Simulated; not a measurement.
**CaC2: band edges, effective masses and transport**

How do electrons and holes move in CaC2? Find the band edges, their curvature and the transport coefficients against doping.

Program: an electronic-structure code. Level of theory: DFT PBEsol, scalar-relativistic, plane waves, PAW; PAW set soft_1. Results are calculated unless marked as measured.

### 1. Starting point

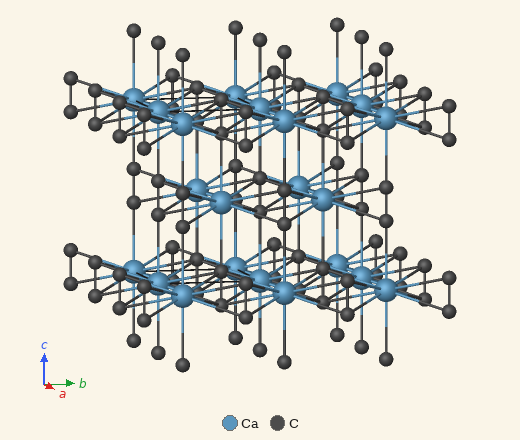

The cell as given, slightly off an axis (calcium blue, carbon dark grey). 2×2×1 cells are drawn. This picture shows the conventional cell, with its axes. Some periodic images of atoms are drawn too.

As a file:

```cif
data_structure
_symmetry_space_group_name_H-M 'I4/mmm'
_symmetry_Int_Tables_number 139
_cell_length_a 3.8686
_cell_length_b 3.8686
_cell_length_c 6.4042
_cell_angle_alpha 90.000
_cell_angle_beta 90.000
_cell_angle_gamma 90.000
_cell_volume 95.85
loop_
_atom_site_label
_atom_site_type_symbol
_atom_site_symmetry_multiplicity
_atom_site_Wyckoff_symbol
_atom_site_fract_x
_atom_site_fract_y
_atom_site_fract_z
_atom_site_occupancy
Ca1 Ca 2 a 0.00000 0.00000 0.00000 1
C1 C 4 e 0.50000 0.50000 0.09789 1
```

### 2. A first look on a coarse mesh

A coarse mesh with broad smearing shows cheaply whether there is a gap and how far the cell is from rest. The later settings follow from it.

input.yaml reads:

```yaml
crystal:
  lattice:
    - [-1.934299, 1.934299, 3.202111]
    - [1.934299, -1.934299, 3.202111]
    - [1.934299, 1.934299, -3.202111]
  atoms:
    - { symbol: Ca, position: [0.0, 0.0, 0.0] }
    - { symbol: C, position: [0.597893, 0.597893, 0.0] }
    - { symbol: C, position: [0.402107, 0.402107, 0.0] }
kpoints:
  mp_grid: { grid: [6, 6, 6] }
hamiltonian:
  xc: pbesol
  pseudopotentials: { kind: paw, paw: { folder: soft_1 }, xc_functional: pbe }
scf:
  occupations: { method: gaussian, width: 0.1 }
output:
  forces: true
  stress: true
  eigenvalues: true
```

Launch:

```
> dft run input.yaml --threads 4 --pin off --max-ram 10240MiB --backend cpu --events-out ev --progress --plain --runs-dir out
```

Numbers of over 12 decimals in the logs are rounded to 6 here.

Output:

```text
Engine: dft, aarch64-unknown-linux-gnu
Pseudopotentials: kind: paw
Pseudopotential: Ca, paw, valence charge 10, recommended cutoff 420 eV (normal), soft_1/Ca.paw
Pseudopotential: C, paw, valence charge 4, recommended cutoff 420 eV (normal), soft_1/C.paw
Functional definition: PBEsol
  exchange = pbesol_x
  correlation = pbesol_c
Crystal: 3 atoms, lattice volume = 47.923 Å³
Basis set: ecut = 420 eV, 943 PW (Γ), exchange–correlation on 60×60×60 points (8 copies of the dense FFT grid, shifted against one another)
Bands: 13, of which v1, the nominal top of the filled ones, is band 9 counted from 1 (8 counted from 0)
Symmetry: 16 space group operations
Space group: I4/mmm (ITA 139), of the structure as read, at distance tolerance 3.6e-5 Å
k-points: 30 of 216
Non-local potential: Ca, projectors of the file, l = 0: 3, l = 1: 2, l = 2: 2
Non-local potential: C, projectors of the file, l = 0: 2, l = 1: 2, l = 2: 1
PAW form: soft (Blöchl's): semilocal exchange-correlation on the pseudo side does not see the compensation charge
PAW frozen core: Ca, regenerated for the run's functional, and the local potential with it (the file was generated under x = pbe(κ = 0.804, μ = 0.219515), c = pbe(β = 0.066725))
PAW frozen core: C, regenerated for the run's functional, and the local potential with it (the file was generated under x = pbe(κ = 0.804, μ = 0.219515), c = pbe(β = 0.066725))
PAW one-centre angular grid: Ca, 110 points (default); XC on 64 Gauss nodes
PAW one-centre angular grid: C, 110 points (default); XC on 64 Gauss nodes
Initial density: superposition of atomic densities (chi_scale 0.1, normalization cell, long waves kept (reshape's long-wave potential 0.00 eV rms))
Initial wavefunctions: pseudopotential atomic-orbital guess
Functional: x = pbesol(κ = 0.804, μ = 0.123457), c = pbesol(β = 0.046)
SCF iter   1: F=—  HF=-2287.889830 eV  |F-HF|=—  |Δ(HF+E_count)|=         —  Δρ=8.20e-2  dr2=2.78e0  ethr=3.10e-3  ⟨swp⟩=5.3  Hψ=2356  notcnv=0
preconditioner: auto → none  [insulator: Δε(μ)=2.164 eV  Ē_g=15.917 eV  σ=0.100 eV  W_gap=1.00  n_scr=14 (ndim 8)  ℏωp=21.5 eV  f_vac=0.000  D(μ)=0.00/eV (n_scr^D=0)  ε∞_Penn≈2.8]
SCF iter   2: F=—  HF=-2286.939875 eV  |F-HF|=—  |Δ(HF+E_count)|=   9.50e-1  Δρ=2.91e-2  dr2=2.17e-1  ethr=3.10e-3  ⟨swp⟩=2.9  Hψ=1011  notcnv=0
SCF iter   3: F=—  HF=-2286.885090 eV  |F-HF|=—  |Δ(HF+E_count)|=   5.48e-2  Δρ=8.09e-3  dr2=1.62e-2  ethr=1.21e-3  ⟨swp⟩=3.5  Hψ=866  notcnv=0
SCF iter   4: F=—  HF=-2286.884597 eV  |F-HF|=—  |Δ(HF+E_count)|=   4.93e-4  Δρ=1.34e-3  dr2=4.95e-4  ethr=9.02e-5  ⟨swp⟩=2.0  Hψ=667  notcnv=0
SCF iter   5: F=—  HF=-2286.884825 eV  |F-HF|=—  |Δ(HF+E_count)|=   2.28e-4  Δρ=2.38e-4  dr2=2.34e-5  ethr=2.75e-6  ⟨swp⟩=2.1  Hψ=538  notcnv=0
SCF iter   6: F=—  HF=-2286.884843 eV  |F-HF|=—  |Δ(HF+E_count)|=   1.86e-5  Δρ=3.49e-5  dr2=4.41e-7  ethr=1.30e-7  ⟨swp⟩=2.1  Hψ=542  notcnv=0
SCF iter   7: F=-2286.884843 eV  HF=-2286.884843 eV  |F-HF|=2.35e-10  |Δ(HF+E_count)|=   4.89e-8  Δρ=5.00e-6  dr2=7.91e-9  ethr=5.56e-10  ⟨swp⟩=6.1  Hψ=2089  notcnv=0
SCF 1 converged in 7 iterations: F = -2286.884843 eV  dr2 = 7.91e-9
  greatest PAW one-centre occupation: 0.995 electrons in one spin orbital (limit 2), on the Ca atom at site 0 (counted from 0), in its partial waves of l = 0
SCF converged after 7 iterations
Free energy (F): -2286.884843 eV
Harris-Foulkes:  -2286.884843 eV  (|F-HF|=2.35e-10)
Internal energy: -2286.884843 eV  (E = F + TS)
E sigma→0 (E₀):  -2286.884843 eV
Fermi energy:    5.463883 eV
--- Per-component energies (eV) ---
  E_band       = -151.704261
  E_kinetic    = 420.583778
  E_local      = -949.051327  (includes V_loc(G=0)·N_el)
  E_nonlocal   = 140.705106
  E_hartree    = 296.962363
  E_xc         = -217.709515
  E_vxc        = -270.419029  (∫ρ·V_xc dr)
  E_paw        = -1035.374127  (= ΣΔE_a)
  E_vpaw       = -87.447697  (= ΣTr[D̂ρ^β])
  E_aug_tail   = 0.000027  (compensation charges beyond the density's cutoff)
  E_ewald      = -943.162143
  E_core_change = 0.160995  (= ΣΔE_core)
  E_smearing   = -0.000000  (= −TS)
  E_closure    = -0.000000  (closes the sum)
  Σ components = -2286.884843   (vs F -2286.884843, Δ=0.00e0)
--- Forces (eV/Å), atoms counted from 1 ---
  atom   1  Ca    -0.00000000    -0.00000000    -0.00000000
  atom   2  C     -0.00000000    -0.00000000     0.56461728
  atom   3  C      0.00000000     0.00000000    -0.56461728
  max |Σ_I F_I| component: 1.39e-17 eV/Å
--- Stress (GPa, compression-positive) ---
       -1.804983      -0.000000       0.000000
       -0.000000      -1.804983      -0.000000
        0.000000      -0.000000      -0.644094
  P = ⅓ Tr σ = -1.4180 GPa (-14.180 kbar)
--- Band table (eV; the first three rows and the last of 30) ---
  k-point 0: bands = [... 5 lower, 2.1502, 2.6488, 3.8896, 3.8896, 8.0417, 8.0417, 9.1829, 10.0215]
  k-point 1: bands = [... 5 lower, 1.9893, 2.3524, 3.5827, 3.6614, 7.4013, 9.1050, 10.0227, 10.5453]
  k-point 2: bands = [... 5 lower, 1.8754, 1.9641, 3.3686, 3.6974, 6.4555, 11.1154, 11.2033, 11.5274]
  k-point 29: bands = [... 5 lower, 0.3446, 3.2587, 3.2587, 4.8568, 8.0445, 10.7154, 11.1675, 11.5643]
```

Elapsed: 0.56 s, on 4 threads of Arm Neoverse V1, shared host; peak memory 0.29 GiB.

In the SCF lines HF is the Harris–Foulkes energy and dr2 the Hartree energy of the density residual, in eV; the loop may stop once dr2 is under the threshold and the program's other checks hold. Hψ counts applications of the Hamiltonian.

This step gave:

* free energy: -2286.8848 eV
* pressure: -1.418 GPa
* energy per atom: -762.2949 eV
* volume per atom: 15.97 Å³/atom
* VBM k: -0.5, -0.5, -0.5
* CBM k: 0, 0, -0.5
* gap on the ground-state mesh: 1.220 eV
* direct gap on the ground-state mesh: 2.275 eV

Force by atom:

```tsv
atom	x (eV/Å)	y (eV/Å)	z (eV/Å)	size
Ca1	0.000	0.000	0.000	0.000
C2	0.000	0.000	0.565	0.565
C3	0.000	0.000	-0.565	0.565
```

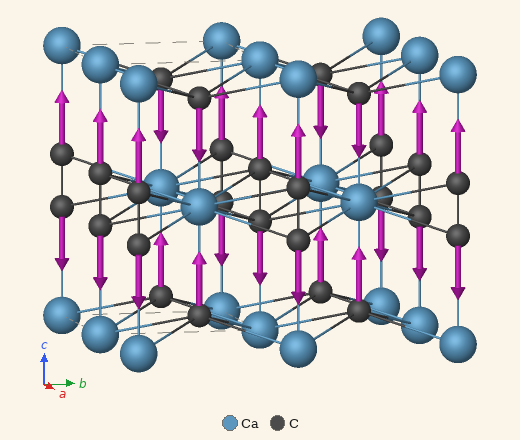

Force as arrows, the longest 0.565 eV/Å. 2×2×1 conventional cells are drawn. Some periodic images of atoms are drawn too.

The cell starts stretched (-1.4 GPa), and the mesh shows a gap of 1.22 eV.

### 3. Relaxing the structure

Band edges move by tens of meV for each per cent of volume, so cell and ions are relaxed before anything is read from the bands.

input.yaml, the sections that differ from step 2:

```yaml
kpoints:
  mp_grid: { grid: [10, 10, 10] }
scf:
  occupations: { method: gaussian, width: 0.02 }
output:
  forces: true
  stress: true
  eigenvalues: true
  write_density: true
  write_potential: true
  elf: true
  volumetric_format: npy
relax:
  adjacent_minimum: "off"
  f_tol: 0.005
  max_steps: 80
  cell: { stress_tol: 0.05 }
# crystal, hamiltonian: as in step 2
```

Output:

```text
[...]
Crystal: 3 atoms, lattice volume = 47.923 Å³
Basis set: ecut = 420 eV, 943 PW (Γ), exchange–correlation on 60×60×60 points (8 copies of the dense FFT grid, shifted against one another)
Bands: 13, of which v1, the nominal top of the filled ones, is band 9 counted from 1 (8 counted from 0)
Symmetry: 16 space group operations
[...]
k-points: 102 of 1000
[...]
SCF iter   1: F=—  HF=-2287.890035 eV  |F-HF|=—  |Δ(HF+E_count)|=         —  Δρ=8.20e-2  dr2=2.78e0  ethr=3.10e-3  ⟨swp⟩=6.0  Hψ=8515  notcnv=0
[...]
SCF iter   7: F=-2286.884895 eV  HF=-2286.884895 eV  |F-HF|=3.67e-10  |Δ(HF+E_count)|=   6.72e-8  Δρ=5.39e-6  dr2=8.95e-9  ethr=5.56e-10  ⟨swp⟩=10.0  Hψ=9557  notcnv=0
SCF 1 converged in 7 iterations: F = -2286.884895 eV  dr2 = 8.95e-9
[...]
relax step   1: F+E_penalty+E_count = -2286.88489466 eV  Δ(F+E_penalty+E_count) = +0.000e0 eV  max|allowed force component| = 5.649e-1 eV/Å  Δτ_max = 0.0000 Å  P = -1.418 GPa  Ω = 47.923 Å³  (7 SCF iters, dr2 threshold 1.00e-7 eV, accepted)
Crystal: 3 atoms, lattice volume = 44.940 Å³
Basis set: ecut = 420 eV, 871 PW (Γ), exchange–correlation on 60×60×60 points (8 copies of the dense FFT grid, shifted against one another)
[...]
iter 1 solved again at ethr=4.22e-5 eV; its pass at ethr=3.10e-3 eV (dr2=7.59e-3 eV) is discarded
[...]
SCF iter   6: F=-2286.892043 eV  HF=-2286.892043 eV  |F-HF|=1.80e-9  |Δ(HF+E_count)|=   1.04e-8  Δρ=5.73e-6  dr2=1.19e-8  ethr=5.22e-10  ⟨swp⟩=6.0  Hψ=7370  notcnv=0
SCF 2 converged in 6 iterations: F = -2286.892043 eV  dr2 = 1.19e-8
relax step   2: F+E_penalty+E_count = -2286.89204256 eV  Δ(F+E_penalty+E_count) = -7.148e-3 eV  max|allowed force component| = 7.308e-2 eV/Å  Δτ_max = 0.0154 Å  P = +1.969 GPa  Ω = 44.940 Å³  energy of the carried Pulay correction = +2.578e-3 eV  (6 SCF iters, dr2 threshold 3.00e-7 eV, accepted)
Crystal: 3 atoms, lattice volume = 46.324 Å³
Basis set: ecut = 420 eV, 903 PW (Γ), exchange–correlation on 60×60×60 points (8 copies of the dense FFT grid, shifted against one another)
[...]
SCF iter   6: F=-2286.899264 eV  HF=-2286.899264 eV  |F-HF|=1.41e-10  |Δ(HF+E_count)|=   1.92e-8  Δρ=1.25e-6  dr2=3.88e-10  ethr=1.53e-10  ⟨swp⟩=6.0  Hψ=7345  notcnv=0
SCF 3 converged in 6 iterations: F = -2286.899264 eV  dr2 = 3.88e-10
relax step   3: F+E_penalty+E_count = -2286.89926404 eV  Δ(F+E_penalty+E_count) = -7.221e-3 eV  max|allowed force component| = 4.830e-2 eV/Å  Δτ_max = 0.0065 Å  P = -0.010 GPa  Ω = 46.324 Å³  energy of the carried Pulay correction = +1.362e-3 eV  (6 SCF iters, dr2 threshold 3.00e-7 eV, accepted)
[...]
relax step   4: F+E_penalty+E_count = -2286.89933722 eV  Δ(F+E_penalty+E_count) = -7.318e-5 eV  max|allowed force component| = 9.422e-3 eV/Å  Δτ_max = 0.0004 Å  P = +0.011 GPa  Ω = 46.270 Å³  energy of the carried Pulay correction = +1.408e-3 eV  (6 SCF iters, dr2 threshold 1.46e-7 eV, accepted)
[...]
relax step   5: F+E_penalty+E_count = -2286.89933980 eV  Δ(F+E_penalty+E_count) = -2.584e-6 eV  max|allowed force component| = 4.108e-4 eV/Å  Δτ_max = 0.0000 Å  P = +0.001 GPa  Ω = 46.268 Å³  energy of the carried Pulay correction = +1.410e-3 eV  (7 SCF iters, accepted)
[...]
SCF iter   1: F=—  HF=-2286.898165 eV  |F-HF|=—  |Δ(HF+E_count)|=         —  Δρ=7.37e-5  dr2=2.93e-7  ethr=8.88e-7  ⟨swp⟩=3.0  Hψ=12211  notcnv=0
eigensolver tolerance schedule: the retry pair's looser diagonalisation over-reported the residual by 544.20 of it (diagonalisation noise at 0.18 of the residual, at the tolerance the schedule requests for it); recorded, not acted on — ethr = c·dr2/N_el stays at c = 1.0e-1
SCF iter   2: F=—  HF=-2286.898164 eV  |F-HF|=—  |Δ(HF+E_count)|=   4.82e-7  Δρ=3.67e-5  dr2=6.43e-8  ethr=1.63e-9  ⟨swp⟩=2.7  Hψ=2152  notcnv=0
[...]
SCF iter   6: F=-2286.898164 eV  HF=-2286.898164 eV  |F-HF|=0.00e0  |Δ(HF+E_count)|=  9.09e-13  Δρ=3.39e-8  dr2=2.12e-13  ethr=1.00e-12  ⟨swp⟩=4.0  Hψ=5263  notcnv=0
SCF 6 converged in 6 iterations: F = -2286.898164 eV  dr2 = 2.12e-13
relax step   6: F+E_penalty+E_count = -2286.89816444 eV  Δ(F+E_penalty+E_count) = +1.175e-3 eV  max|allowed force component| = 1.765e-3 eV/Å  Δτ_max = 0.0000 Å  P = -0.042 GPa  Ω = 46.268 Å³  stress off target by 4.34e-2 GPa  SCF on the basis re-selected at this cell (its energy is not comparable with the rows above)  (6 SCF iters)
basis re-selected at this cell: Δ(F+E_penalty+E_count) = +1.175e-3 eV, ΔP = -0.044 GPa vs the last step (what re-selecting the basis moved, of the pressure what is left beyond the Pulay correction that the steps carried, after the strain that the cell walked since its last selection, with what the two solves' SCF thresholds leave and, on support functions, any second-order correction that the steps lacked; it is no m [...]
SCF converged after 6 iterations
Free energy (F): -2286.898164 eV
[...]
Internal energy: -2286.898164 eV  (E = F + TS)
E sigma→0 (E₀):  -2286.898164 eV
Fermi energy:    5.729474 eV
[...]
--- Forces (eV/Å), atoms counted from 1 ---
  atom   1  Ca     0.00000000     0.00000000     0.00000000
  atom   2  C     -0.00000000     0.00000000     0.00176516
  atom   3  C      0.00000000     0.00000000    -0.00176516
  max |Σ_I F_I| component: 8.33e-17 eV/Å
--- Stress (GPa, compression-positive) ---
       -0.043421      -0.000000       0.000000
       -0.000000      -0.043421      -0.000000
        0.000000      -0.000000      -0.040009
  P = ⅓ Tr σ = -0.0423 GPa (-0.423 kbar)
--- Band table (eV; the first three rows and the last of 102) ---
  k-point 0: bands = [... 5 lower, 2.3974, 2.9808, 4.2489, 4.2489, 8.2896, 8.2896, 9.5429, 10.4902]
  k-point 1: bands = [... 5 lower, 2.3481, 2.8462, 4.0423, 4.1473, 8.0149, 8.7156, 9.8895, 10.7775]
  k-point 2: bands = [... 5 lower, 2.1815, 2.5674, 3.8560, 3.9366, 7.4119, 9.8250, 10.7546, 11.1371]
  k-point 101: bands = [... 5 lower, 0.5714, 3.5825, 3.5825, 5.1900, 8.3541, 11.2715, 11.6369, 11.9819]
--- Relaxed structure (5 steps of the walk, 5 accepted, 1 SCFs on fresh bases) ---
  F+E_penalty+E_count = -2286.89816444 eV   max|allowed force component| = 1.765e-3 eV/Å   (the final SCF, on the basis selected at the relaxed cell)
  cell:  # Å, volume = 46.2678 Å³
    - [-1.910443, 1.910443, 3.169206]
    - [1.910443, -1.910443, 3.169206]
    - [1.910443, 1.910443, -3.169206]
  atoms:
    - { symbol: Ca, position: [0, 0, 0] }
    - { symbol: C, position: [0.599342, 0.599342, 0] }
    - { symbol: C, position: [0.400658, 0.400658, 0] }
```

Elapsed: 7.5 s, on 4 threads; peak memory 0.38 GiB.

Step by step:

```tsv
step	energy less that of the first step (eV)	largest force component (eV/Å)	pressure (GPa)	volume (Å³)
1	0.0000	0.5649	-1.42	47.92
2	-0.0071	0.0731	1.97	44.94
3	-0.0144	0.0483	-0.01	46.32
4	-0.0144	0.0094	0.01	46.27
5	-0.0144	0.0004	0.00	46.27
6*	-0.0133	0.0018	-0.04	46.27
```

Relaxation steps marked * repeat the geometry before them on a plane-wave basis chosen anew for their cell, so energy and pressure can jump there.

Forces are held to the 16 operations that the run works with; a distortion that breaks them can't arise in this run.

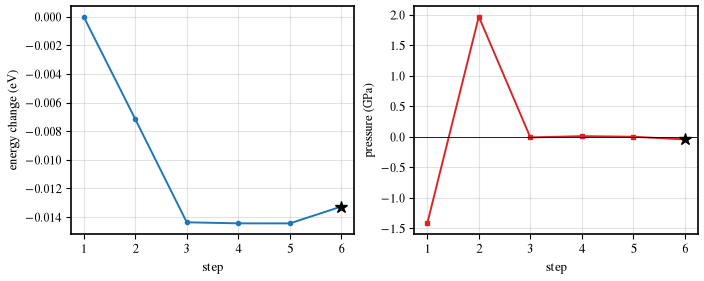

Energy and pressure along the relaxation. Stars mark steps on a basis chosen anew.

```tsv
conventional cell, symmetrised	before	after	change
a (Å)	3.869	3.821	-1.2 %
b (Å)	3.869	3.821	-1.2 %
c (Å)	6.404	6.338	-1.0 %
volume (Å³/atom)	15.97	15.42	-3.5 %
```

Final coordinates:

```xyz
3
Lattice="-1.9104 1.9104 3.1692 1.9104 -1.9104 3.1692 1.9104 1.9104 -3.1692" Properties=species:S:1:pos:R:3 pbc="T T T"
Ca    0.0000    0.0000    0.0000
C     0.0000    0.0000    3.7989
C     0.0000    0.0000    2.5395
```

Numbers from this step:

```yaml
free_energy: -2286.8982 eV
pressure: -0.04228 GPa
energy_per_atom: -762.2994 eV
volume_per_atom: 15.42 Å³/atom
vbm_k: 0.4, 0.4, -0.4
gap_on_the_ground_state_mesh: 1.059 eV
direct_gap_on_the_ground_state_mesh: 2.174 eV
```

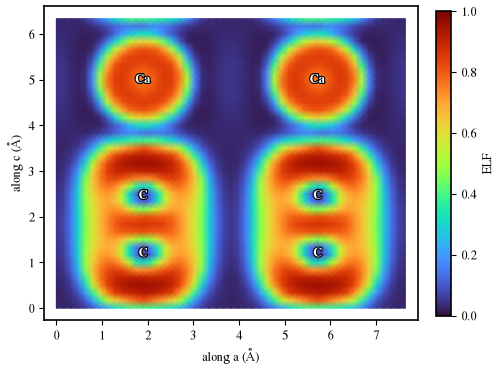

ELF in the ac plane of the conventional cell at fractional y = 0.000, with atoms of Ca and C within 0.2 Å of it. It is the smooth field of the valence electrons, not physical close to the nuclei. The map starts off the cell's origin, so that atoms lie inside it.

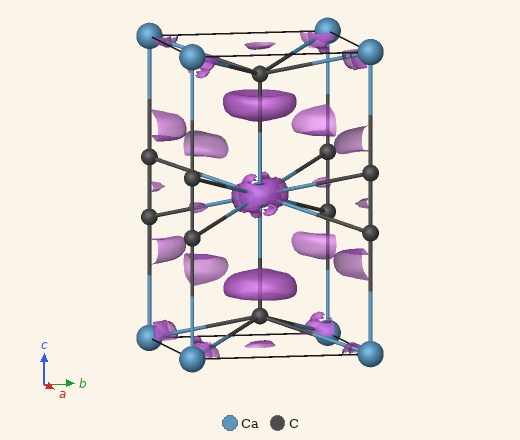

Surface of ELF = 0.85.

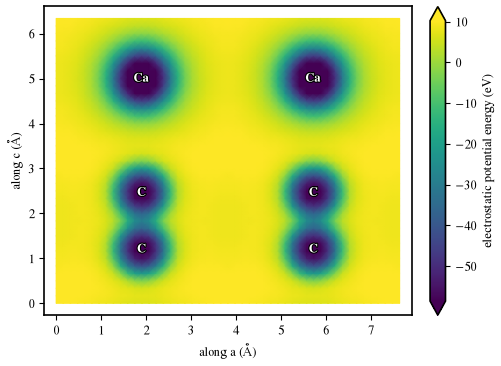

Electrostatic potential energy in the ac plane of the conventional cell at fractional y = 0.000, with atoms of Ca and C within 0.2 Å of it. With pseudopotentials it is smooth inside the atoms' cores, unlike the true potential. The map starts off the cell's origin, so that atoms lie inside it.

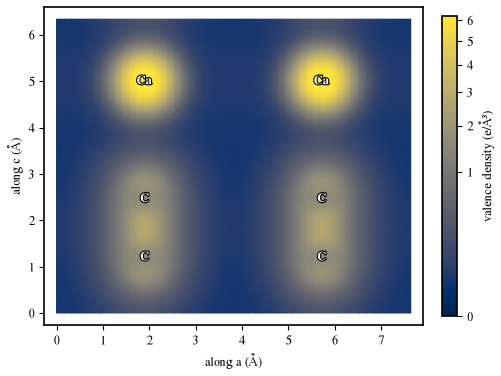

Valence density in the ac plane of the conventional cell at fractional y = 0.000, with atoms of Ca and C within 0.2 Å of it. It is the smooth field of the valence electrons, not physical close to the nuclei. The map starts off the cell's origin, so that atoms lie inside it. The colour scale is stretched toward low values.

### 4. Tighter thresholds

The runs that follow take small differences, which need a base closer to rest than an ordinary relaxation gives.

input.yaml, the sections that differ from step 3:

```yaml
crystal:
  lattice:
    - [-1.9104431681, 1.9104431681, 3.1692060895]
    - [1.9104431681, -1.9104431681, 3.1692060895]
    - [1.9104431681, 1.9104431681, -3.1692060895]
  atoms:
    - { symbol: Ca, position: [0.0, 0.0, 0.0] }
    - { symbol: C, position: [0.5993421176, 0.5993421176, 0.0] }
    - { symbol: C, position: [0.4006578824, 0.4006578824, 0.0] }
scf:
  occupations: { method: fixed }
output:
  forces: true
  stress: true
  eigenvalues: true
relax:
  adjacent_minimum: "off"
  f_tol: 0.001
  max_steps: 60
  cell: { stress_tol: 0.01 }
# kpoints, hamiltonian: as in step 3
```

Output:

```text
[...]
Crystal: 3 atoms, lattice volume = 46.268 Å³
Basis set: ecut = 420 eV, 903 PW (Γ), exchange–correlation on 60×60×60 points (8 copies of the dense FFT grid, shifted against one another)
Bands: 13, of which v1, the nominal top of the filled ones, is band 9 counted from 1 (8 counted from 0)
Symmetry: 16 space group operations
[...]
k-points: 102 of 1000
[...]
--- Relaxed structure (3 steps of the walk, 3 accepted, 1 SCFs on fresh bases) ---
[...]
cell:  # Å, volume = 46.2335 Å³
    - [-1.909867, 1.909867, 3.168766]
    - [1.909867, -1.909867, 3.168766]
    - [1.909867, 1.909867, -3.168766]
  atoms:
    - { symbol: Ca, position: [0, 0, 0] }
    - { symbol: C, position: [0.599356, 0.599356, 0] }
    - { symbol: C, position: [0.400644, 0.400644, 0] }
[key lines of the parts left out:]
SCF converged after 6 iterations
Free energy (F): -2286.898168 eV
Fermi energy:    5.207726 eV
P = ⅓ Tr σ = -0.0014 GPa (-0.014 kbar)
```

Wall time 4.5 s (4 threads); peak memory 0.37 GiB.

Little changed from the start: no atom moved by 0.005 Å and no cell edge by 0.1 %.

This step gave:

| Item | Value |
| --- | --- |
| pressure | -0.001399 GPa |
| volume per atom | 15.41 Å³/atom |
| gap on the ground-state mesh | 1.056 eV |
| direct gap on the ground-state mesh | 2.171 eV |

(Continued in part 2 of 3.)

[Launcher and loader lines and one remark on files are left out of these logs.]

[Logs are printed without paths, hosts, clocks, repeated set-up lines and the standing remarks that a program may print on its own settings, such as how far it seeks lower states.]

[Hosts, paths, dates, database ids (printed as entryN), source tags and the programs' standing remarks are cut or masked in the printed files.]
